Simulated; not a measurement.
# MgMn₂O₄: which moments are parallel?

MgMn₂O₄, triclinic, space group P1̄ (No. 2). Collinear spins, PBEsol+U. Red arrows stand for moments up, blue ones for moments down; the arrows' direction in space is only a way to draw them. Other atoms are drawn small. Thin lines mark a cell that repeats in the calculation.

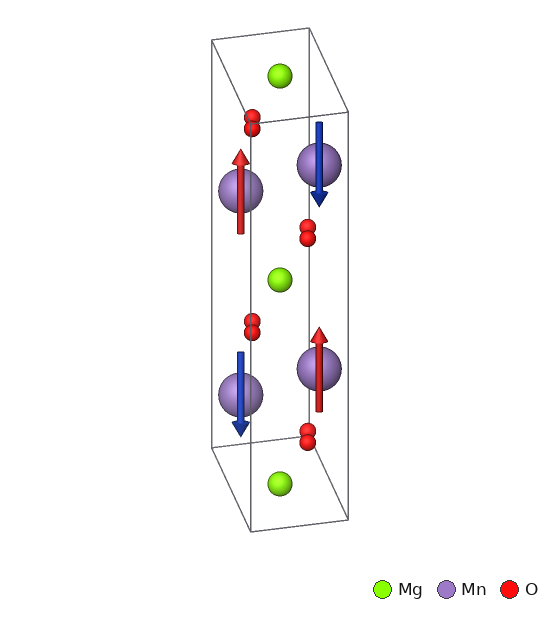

The Mn atoms carry 3.36 μB each, as the program attributes them to the atoms. Weaker moments, up to 0.11 μB on O, have no arrow. Counted once each, as many moments point up as down, so the order is antiferromagnetic. Seen from any one Mn atom, both Mn at 2.90 Å are parallel; both Mn at 3.11 Å are antiparallel; both Mn at 3.20 Å are parallel. One run doesn't tell whether another order has a lower energy.

Measured cost: 31 s on 4 threads of Arm Neoverse V2, shared host (SCF, PBEsol+U, spin-polarised, MgMn2O4, 14 atoms, k-mesh 8×6×2, cutoff 420 eV).
